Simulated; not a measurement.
# Li₃BrO: infrared lines

Li₃BrO in the cubic space group Pm3̄m; a = 3.936 Å. Zone-centre modes computed with PBEsol by linear response (a plane-wave cutoff of 420 eV and 8 × 8 × 8 k-points), at the computed lattice constants. Each line is drawn with a width of 10 cm⁻¹, chosen for the plot; the lines are those of transverse modes, and the longitudinal ones of polar modes lie higher.

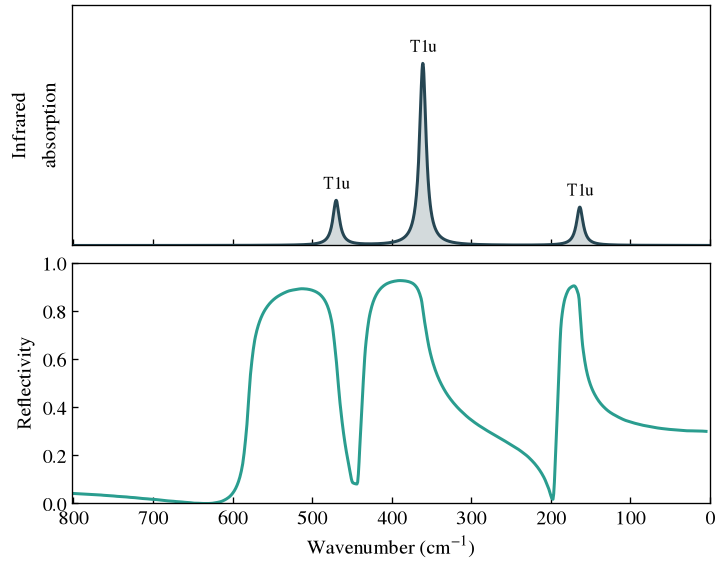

The primitive cell has five atoms, so there are 12 optical modes at the zone centre; they fall on four frequencies. In the infrared spectrum the T1u mode at 360.9 cm⁻¹ stands out. The crystal has a centre of inversion, so no mode shows in both spectra. The mode at 260 cm⁻¹ has next to no strength in either spectrum. The vibrations raise the dielectric constant from 3.70 (electrons alone) to 11.73. More than 80 % of the light is reflected from about 165 to 185 cm⁻¹, from about 360 to 425 cm⁻¹ and from about 480 to 560 cm⁻¹: reststrahlen bands. The reflectivity treats each mode as an oscillator whose damping is assumed to be 2 % of its frequency.

Cost of the run (DFPT phonons and Raman tensors, PBEsol, Li3BrO, 5 atoms, k-mesh 8×8×8, cutoff 420 eV): 72 s of wall time on 4 threads of Arm Neoverse V1, shared host.
